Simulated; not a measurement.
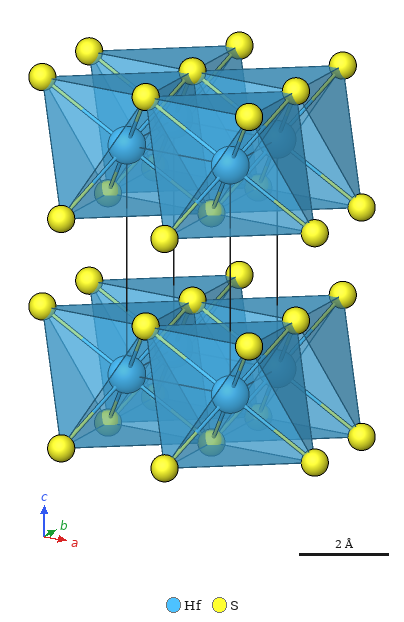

The structure (polyhedral view of the cell of the calculation, seen slightly off an axis; polyhedra are completed across the faces of the cell).

**HfS₂: phonon calculation**

HfS₂ (P-3m1, 3 atoms in the cell), computed with DFT, r2SCAN, PAW with the program's default frozen-core files, scalar-relativistic; harmonic phonons by finite displacements, no spin polarisation.

The structure derives from a Materials Project entry. It belongs to a series of runs on one base structure; here: zone-centre phonons by PAW under 15 GPa.

Input file
```yaml
crystal:
  lattice:
    - [3.47657666531, 0.0, 0.0]
    - [-1.73828833266, 3.01080371036, 0.0]
    - [0.0, 0.0, 5.2695399609]
  atoms:
    - { symbol: Hf, position: [0.0, 0.0, 0.0] }
    - { symbol: S, position: [0.666666666667, 0.333333333333, 0.723851149891] }
    - { symbol: S, position: [0.333333333333, 0.666666666667, 0.276148850109] }
kpoints:
  mp_grid: { grid: [6, 6, 4] }
scf:
  occupations: { method: fixed }
hamiltonian:
  xc: r2scan
  pseudopotentials: { kind: paw }
phonons:
  supercell: [1, 1, 1]
```

Command:
```bash
dft run input.yaml --threads 1 --pin off --max-ram 3072MiB --backend cpu --events-out ev --progress --plain --runs-dir out
```

Log
```
Engine: dft, x86_64-unknown-linux-gnu
Pseudopotentials: kind: paw
Pseudopotential: Hf, paw, valence charge 26, recommended cutoff 500 eV (meta_gga), Hf.paw
Pseudopotential: S, paw, valence charge 6, recommended cutoff 500 eV (meta_gga), S.paw
Functional definition: r2SCAN
  parameter k0 = 0.174
  parameter k1 = 0.065
  parameter a1 = 4.9479
  exchange = r2scan_x(k0 = k0, k1 = k1, a1 = a1)
  correlation = r2scan_c
Crystal: 3 atoms, lattice volume = 55.158 Å³
Basis set: ecut = 500 eV, 1411 PW (Γ), exchange–correlation on 135×135×200 points (125 copies of the dense FFT grid, shifted against one another)
Bands: 23, of which v1, the nominal top of the filled ones, is band 19 counted from 1 (18 counted from 0)
Symmetry: 12 space group operations
k-points: 24 of 144
Non-local potential: Hf, projectors of the file, l = 0: 3, l = 1: 2, l = 2: 2, l = 3: 3
Non-local potential: S, projectors of the file, l = 0: 2, l = 1: 2, l = 2: 2
PAW form: soft (Blöchl's): semilocal exchange-correlation on the pseudo side does not see the compensation charge
PAW frozen core: Hf, regenerated for the run's functional (the file was generated under x = pbe(κ = 0.804, μ = 0.2195149727645171), c = pbe(β = 0.06672455060314922))
PAW frozen core: S, regenerated for the run's functional (the file was generated under x = pbe(κ = 0.804, μ = 0.2195149727645171), c = pbe(β = 0.06672455060314922))
PAW one-centre angular grid: Hf, 974 points (default); XC on 160 Gauss nodes
PAW one-centre angular grid: S, 302 points (default); XC on 160 Gauss nodes
Initial density: superposition of atomic densities (neutral atoms: chi_scale 0, normalization atom), corrected by the library's trained network
Initial wavefunctions: pseudopotential atomic-orbital guess
Functional: x = r2scan, c = r2scan; τ floored in thin density (d = 2e-4 eV/Å³)
SCF iter   1: F=—  HF=-17549.568742 eV  |F-HF|=—  |Δ(HF+E_count)|=         —  Δρ=7.67e-3  dr2=3.13e-2  dr2_τ=6.57e-2  ethr=1.77e-3  ⟨swp⟩=5.0  Hψ=2132  notcnv=0  defer=42
preconditioner: auto → Resta (q_TF=auto, 2.564 Å⁻¹)  ε∞=5.7  [insulator: Δε(μ)=0.285 eV  Ē_g=12.668 eV  n_scr=22 (ndim 8)  ℏωp=27.4 eV  f_vac=0.010  ε∞_Penn≈5.7]
SCF iter   2: F=—  HF=-17549.603271 eV  |F-HF|=—  |Δ(HF+E_count)|=   3.45e-2  Δρ=4.66e-3  dr2=1.61e-2  dr2_τ=8.28e-4  ethr=8.23e-5  ⟨swp⟩=2.0  Hψ=1252  notcnv=0  defer=44
SCF iter   3: F=—  HF=-17549.601691 eV  |F-HF|=—  |Δ(HF+E_count)|=   1.58e-3  Δρ=2.76e-3  dr2=3.38e-3  dr2_τ=3.13e-4  ethr=4.23e-5  ⟨swp⟩=2.0  Hψ=915  notcnv=0  defer=45
SCF iter   4: F=—  HF=-17549.602150 eV  |F-HF|=—  |Δ(HF+E_count)|=   4.59e-4  Δρ=6.41e-4  dr2=1.59e-4  dr2_τ=8.09e-6  ethr=8.90e-6  ⟨swp⟩=2.0  Hψ=929  notcnv=0  defer=45
SCF iter   5: F=—  HF=-17549.602207 eV  |F-HF|=—  |Δ(HF+E_count)|=   5.67e-5  Δρ=1.19e-4  dr2=1.46e-5  dr2_τ=1.90e-6  ethr=4.20e-7  ⟨swp⟩=2.0  Hψ=929  notcnv=0  defer=45
SCF iter   6: F=—  HF=-17549.602194 eV  |F-HF|=—  |Δ(HF+E_count)|=   1.29e-5  Δρ=3.54e-5  dr2=6.48e-7  dr2_τ=2.49e-8  ethr=3.86e-8  ⟨swp⟩=2.0  Hψ=890  notcnv=0
SCF iter   7: F=—  HF=-17549.602198 eV  |F-HF|=—  |Δ(HF+E_count)|=   4.10e-6  Δρ=8.22e-6  dr2=4.62e-8  dr2_τ=2.81e-9  ethr=1.70e-9  ⟨swp⟩=2.0  Hψ=1008  notcnv=0
SCF iter   8: F=—  HF=-17549.602198 eV  |F-HF|=—  |Δ(HF+E_count)|=   1.26e-8  Δρ=1.15e-6  dr2=8.54e-10  dr2_τ=2.41e-10  ethr=1.22e-10  ⟨swp⟩=2.0  Hψ=768  notcnv=0
SCF iter   9: F=—  HF=-17549.602198 eV  |F-HF|=—  |Δ(HF+E_count)|=  1.82e-11  Δρ=4.68e-7  dr2=1.25e-10  dr2_τ=9.48e-12  ethr=2.25e-12  ⟨swp⟩=2.0  Hψ=1008  notcnv=0
SCF iter  10: F=-17549.602198 eV  HF=-17549.602198 eV  |F-HF|=3.64e-12  |Δ(HF+E_count)|=  2.55e-11  Δρ=7.00e-8  dr2=1.98e-12  dr2_τ=9.06e-13  ethr=1.00e-12  ⟨swp⟩=5.0  Hψ=2438  notcnv=0
SCF 1 converged in 10 iterations: F = -17549.602198 eV  dr2 = 1.98e-12
  greatest PAW one-centre occupation: 0.998 electrons in one spin orbital (limit 2), on the Hf atom at site 0 (counted from 0), in its partial waves of l = 3
Initial density: handed on by an earlier stage of this run
Initial wavefunctions: those handed on with the density
iter 1 solved again at ethr=1.00e-12 eV; its pass at ethr=3.10e-3 eV (dr2=2.10e-12 eV) is discarded
SCF iter   1: F=—  HF=-17549.602198 eV  |F-HF|=—  |Δ(HF+E_count)|=         —  Δρ=7.00e-8  dr2=1.99e-12  dr2_τ=9.07e-13  ethr=1.00e-12  ⟨swp⟩=1.7  Hψ=2271  notcnv=0
preconditioner: auto → Resta (q_TF=auto, 2.564 Å⁻¹)  ε∞=5.8  [insulator: Δε(μ)=0.274 eV  Ē_g=12.512 eV  n_scr=22 (ndim 8)  ℏωp=27.4 eV  f_vac=0.010  ε∞_Penn≈5.8]
SCF iter   2: F=-17549.602198 eV  HF=-17549.602198 eV  |F-HF|=3.64e-12  |Δ(HF+E_count)|=  7.28e-12  Δρ=6.03e-8  dr2=1.61e-12  dr2_τ=8.51e-14  ethr=1.00e-12  ⟨swp⟩=3.9  Hψ=1688  notcnv=0
SCF 2 converged in 2 iterations: F = -17549.602198 eV  dr2 = 1.61e-12
Symmetry: 2 space group operations
k-points: 47 of 144 (time reversal used)
iter 1 solved again at ethr=3.40e-8 eV; its pass at ethr=3.10e-3 eV (dr2=1.29e-5 eV) is discarded
SCF iter   1: F=—  HF=-17549.602159 eV  |F-HF|=—  |Δ(HF+E_count)|=         —  Δρ=1.51e-4  dr2=1.17e-5  dr2_τ=9.66e-7  ethr=3.40e-8  ⟨swp⟩=2.8  Hψ=5324  notcnv=0  defer=82
SCF iter   2: F=—  HF=-17549.602162 eV  |F-HF|=—  |Δ(HF+E_count)|=   3.13e-6  Δρ=8.43e-5  dr2=3.56e-6  dr2_τ=1.08e-7  ethr=3.07e-8  ⟨swp⟩=1.9  Hψ=1480  notcnv=0  defer=47
SCF iter   3: F=—  HF=-17549.602165 eV  |F-HF|=—  |Δ(HF+E_count)|=   2.25e-6  Δρ=1.18e-5  dr2=6.41e-8  dr2_τ=2.23e-9  ethr=9.36e-9  ⟨swp⟩=2.0  Hψ=1784  notcnv=0  defer=32
SCF iter   4: F=—  HF=-17549.602165 eV  |F-HF|=—  |Δ(HF+E_count)|=   4.46e-8  Δρ=2.73e-6  dr2=3.86e-9  dr2_τ=6.06e-10  ethr=1.69e-10  ⟨swp⟩=2.0  Hψ=1859  notcnv=0  defer=32
SCF iter   5: F=—  HF=-17549.602165 eV  |F-HF|=—  |Δ(HF+E_count)|=   1.14e-9  Δρ=7.39e-7  dr2=3.50e-10  dr2_τ=4.32e-11  ethr=1.02e-11  ⟨swp⟩=2.0  Hψ=1923  notcnv=0  defer=32
SCF iter   6: F=—  HF=-17549.602165 eV  |F-HF|=—  |Δ(HF+E_count)|=  8.37e-11  Δρ=4.94e-7  dr2=1.51e-10  dr2_τ=2.40e-11  ethr=1.00e-12  ⟨swp⟩=2.0  Hψ=1974  notcnv=0  defer=32
SCF iter   7: F=—  HF=-17549.602165 eV  |F-HF|=—  |Δ(HF+E_count)|=  1.46e-10  Δρ=2.04e-7  dr2=2.59e-11  dr2_τ=9.00e-13  ethr=1.00e-12  ⟨swp⟩=2.6  Hψ=1929  notcnv=0  defer=32
SCF iter   8: F=-17549.602165 eV  HF=-17549.602165 eV  |F-HF|=0.00e0  |Δ(HF+E_count)|=  1.46e-11  Δρ=5.54e-8  dr2=1.92e-12  dr2_τ=6.67e-14  ethr=1.00e-12  ⟨swp⟩=5.7  Hψ=4936  notcnv=0
SCF 3 converged in 8 iterations: F = -17549.602165 eV  dr2 = 1.92e-12
iter 1 solved again at ethr=2.19e-8 eV; its pass at ethr=3.10e-3 eV (dr2=8.31e-6 eV) is discarded
SCF iter   1: F=—  HF=-17549.602168 eV  |F-HF|=—  |Δ(HF+E_count)|=         —  Δρ=1.06e-4  dr2=6.36e-6  dr2_τ=4.83e-7  ethr=2.19e-8  ⟨swp⟩=3.0  Hψ=4936  notcnv=0  defer=63
preconditioner: auto → Resta (q_TF=auto, 2.564 Å⁻¹)  ε∞=5.8  [insulator: Δε(μ)=0.270 eV  Ē_g=12.511 eV  n_scr=22 (ndim 8)  ℏωp=27.4 eV  f_vac=0.010  ε∞_Penn≈5.8]
SCF iter   2: F=—  HF=-17549.602168 eV  |F-HF|=—  |Δ(HF+E_count)|=   6.11e-7  Δρ=5.86e-5  dr2=1.78e-6  dr2_τ=4.89e-8  ethr=1.67e-8  ⟨swp⟩=2.0  Hψ=1387  notcnv=0  defer=47
SCF iter   3: F=—  HF=-17549.602171 eV  |F-HF|=—  |Δ(HF+E_count)|=   2.72e-6  Δρ=8.99e-6  dr2=4.47e-8  dr2_τ=6.46e-9  ethr=4.69e-9  ⟨swp⟩=2.0  Hψ=1783  notcnv=0  defer=36
SCF iter   4: F=—  HF=-17549.602171 eV  |F-HF|=—  |Δ(HF+E_count)|=   1.71e-8  Δρ=4.73e-6  dr2=1.13e-8  dr2_τ=8.90e-10  ethr=1.18e-10  ⟨swp⟩=2.0  Hψ=1974  notcnv=0  defer=36
SCF iter   5: F=—  HF=-17549.602171 eV  |F-HF|=—  |Δ(HF+E_count)|=   4.71e-9  Δρ=2.13e-6  dr2=1.91e-9  dr2_τ=1.19e-10  ethr=2.96e-11  ⟨swp⟩=2.0  Hψ=1966  notcnv=0  defer=36
SCF iter   6: F=—  HF=-17549.602171 eV  |F-HF|=—  |Δ(HF+E_count)|=   1.14e-9  Δρ=4.65e-7  dr2=1.33e-10  dr2_τ=8.78e-12  ethr=5.02e-12  ⟨swp⟩=2.0  Hψ=1781  notcnv=0  defer=36
SCF iter   7: F=—  HF=-17549.602171 eV  |F-HF|=—  |Δ(HF+E_count)|=  6.18e-11  Δρ=1.01e-7  dr2=6.99e-12  dr2_τ=6.26e-13  ethr=1.00e-12  ⟨swp⟩=2.3  Hψ=1798  notcnv=0  defer=36
SCF iter   8: F=-17549.602171 eV  HF=-17549.602171 eV  |F-HF|=3.64e-12  |Δ(HF+E_count)|=    0.00e0  Δρ=2.69e-8  dr2=3.91e-13  dr2_τ=1.69e-14  ethr=1.00e-12  ⟨swp⟩=5.0  Hψ=4693  notcnv=0
SCF 4 converged in 8 iterations: F = -17549.602171 eV  dr2 = 3.91e-13
iter 1 solved again at ethr=1.49e-12 eV; its pass at ethr=3.10e-3 eV (dr2=5.65e-10 eV) is discarded
SCF iter   1: F=—  HF=-17549.602168 eV  |F-HF|=—  |Δ(HF+E_count)|=         —  Δρ=8.97e-7  dr2=4.32e-10  dr2_τ=2.60e-9  ethr=1.49e-12  ⟨swp⟩=3.0  Hψ=5190  notcnv=0  defer=47
preconditioner: auto → Resta (q_TF=auto, 2.564 Å⁻¹)  ε∞=5.8  [insulator: Δε(μ)=0.275 eV  Ē_g=12.512 eV  n_scr=22 (ndim 8)  ℏωp=27.4 eV  f_vac=0.010  ε∞_Penn≈5.8]
SCF iter   2: F=—  HF=-17549.602168 eV  |F-HF|=—  |Δ(HF+E_count)|=  4.37e-10  Δρ=4.99e-7  dr2=1.09e-10  dr2_τ=7.34e-12  ethr=1.14e-12  ⟨swp⟩=2.0  Hψ=1786  notcnv=0  defer=47
SCF iter   3: F=—  HF=-17549.602168 eV  |F-HF|=—  |Δ(HF+E_count)|=  1.46e-11  Δρ=1.62e-7  dr2=1.49e-11  dr2_τ=1.65e-12  ethr=1.00e-12  ⟨swp⟩=2.0  Hψ=1723  notcnv=0  defer=47
SCF iter   4: F=-17549.602168 eV  HF=-17549.602168 eV  |F-HF|=3.64e-12  |Δ(HF+E_count)|=  1.09e-11  Δρ=6.44e-8  dr2=1.84e-12  dr2_τ=1.07e-13  ethr=1.00e-12  ⟨swp⟩=5.6  Hψ=4901  notcnv=0
SCF 5 converged in 4 iterations: F = -17549.602168 eV  dr2 = 1.84e-12
SCF converged after 2 iterations
Free energy (F): -17549.602198 eV
Harris-Foulkes:  -17549.602198 eV  (|F-HF|=3.64e-12)
Internal energy: -17549.602198 eV  (E = F + TS)
E sigma→0 (E₀):  -17549.602198 eV
Fermi energy:    12.840015 eV
--- Per-component energies (eV) ---
  E_band       = -107.525342
  E_kinetic    = 643.338657
  E_local      = -7283.557834  (includes V_loc(G=0)·N_el)
  E_nonlocal   = -1190.463775
  E_hartree    = 3388.063912
  E_xc         = -470.274911
  E_vxc        = -486.465308  (∫ρ·V_xc dr)
  E_paw        = -8171.654967  (= ΣΔE_a)
  E_vpaw       = 1410.473173  (= ΣTr[D̂ρ^β])
  E_aug_tail   = 0.000001  (compensation charges beyond the density's cutoff)
  E_vtau       = 23.021816  (kinetic-family band-sum trace: ∫τ·v_τ [+ j·A + Jᵃ·Aᵃ] dr)
  E_ewald      = -4465.155268
  E_core_change = 0.101988  (= ΣΔE_core)
  E_smearing   = -0.000000  (= −TS)
  E_closure    = 0.000000  (closes the sum)
  Σ components = -17549.602198   (vs F -17549.602198, Δ=0.00e0)
--- Forces (eV/Å), atoms counted from 1 ---
  atom   1  Hf     0.00000000    -0.00000000     0.00000000
  atom   2  S      0.00000000     0.00000000    -0.00100639
  atom   3  S     -0.00000000    -0.00000000     0.00100639
  max |Σ_I F_I| component: 9.25e-18 eV/Å
--- Band table (eV; the first three rows and the last of 24) ---
  k-point 0: bands = ["-51.3282", "-19.4361", "-19.2642", "-19.2642", "-2.5049", "-0.2322", "0.2678", "0.2685", "0.2685", "0.2978", "0.2978", "0.3086", "0.6901", "6.0704", "8.9819", "8.9819", "12.1904", "12.1904", "12.8400", "14.4530", "14.4530", "14.9183", "17.4749"]
  k-point 1: bands = ["-51.3282", "-19.4372", "-19.2642", "-19.2642", "-2.2332", "-0.5519", "0.2674", "0.2684", "0.2684", "0.2979", "0.2979", "0.3086", "0.4552", "6.9605", "9.0588", "9.0588", "11.3855", "11.9289", "11.9289", "14.3743", "14.3743", "15.2964", "18.0679"]
  k-point 2: bands = ["-51.3282", "-19.4383", "-19.2642", "-19.2642", "-1.6595", "-1.2491", "0.2665", "0.2682", "0.2682", "0.2980", "0.2980", "0.3086", "0.3411", "8.5986", "9.1450", "9.1450", "9.4433", "11.6823", "11.6823", "14.2925", "14.2925", "15.4095", "18.8054"]
  k-point 23: bands = ["-51.3130", "-19.4895", "-19.4895", "-19.3564", "-0.4383", "-0.4383", "0.2671", "0.2859", "0.2859", "0.2869", "0.2941", "0.4176", "0.4176", "7.5149", "7.5149", "8.2559", "8.9263", "10.1684", "10.1684", "15.5917", "15.7188", "15.7188", "19.6265"]
--- Phonons: 3 displaced members + reference (amplitude 0.0025 Å, Σ member SCF iterations 20) ---
  symmetry images taken by strict's conditions (phonons.symmetry_images: auto; settled by no image being taken that strict refuses)
  ASR residual: 9.035e-4 → 0.000e0 eV/Å²; symmetrization residual: 7.018e-5 eV/Å²
  largest component of a force at the reference: 1.0e-3 eV/Å
  ASR residual per site (eV/Å²): 9.04e-4 3.27e-4 3.27e-4
  Γ frequencies (cm⁻¹): 0.00 0.00 0.00 183.96 183.96 292.73 292.73 342.31 396.04
  density of states and harmonic sums: on the 20×20×12 q-mesh, interpolated from the force constants of a 1×1×1 supercell (no non-analytic term)
  largest difference from the sums on the solved wave vectors: F 5.14e-1 eV, S 7.72e-4 and C_V 2.58e-4 eV/K
  zero-point energy: 0.121307 eV/cell   skipped modes (ω ≤ 0): 3   left out of the sums: 6.94e-5 of the cell's modes: C_V's classical limit lies that fraction below 3 k_B per atom; for a crystal, a wire or a layer, F and S can be off by more, and a phonons.interpolated_qmesh denser along its periods is the remedy for the sampling
```

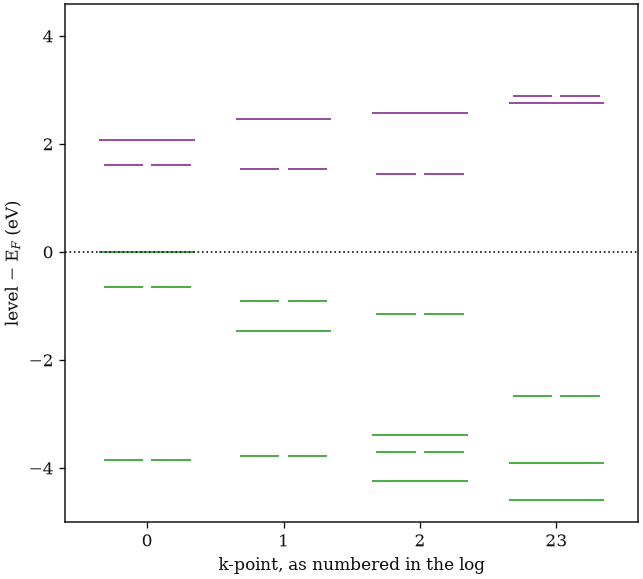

Kohn–Sham levels near the Fermi level (dotted) at the few k-points that the log prints; levels within 0.02 eV of each other stand side by side. Among these points the highest filled and lowest empty levels are 1.45 eV apart; the gap on the full mesh, 0.27 eV, has an edge at a point that isn't printed.

Key numbers

```csv
quantity,value
outcome,converged
space group (tolerance 0.01 Å),P-3m1 (164)
electrons treated,38
free energy,−17549.6022 eV
Fermi energy,12.840 eV
gap on the k-point mesh,0.27 eV
largest force (length of the vector),0.001 eV/Å
hardware,"1 thread of Intel Xeon (Granite Rapids), 32 GiB of memory available, shared host"
wall time,21 s
peak memory,0.69 GiB
```

Remarks

Spin–orbit coupling is left out, which matters for Hf.
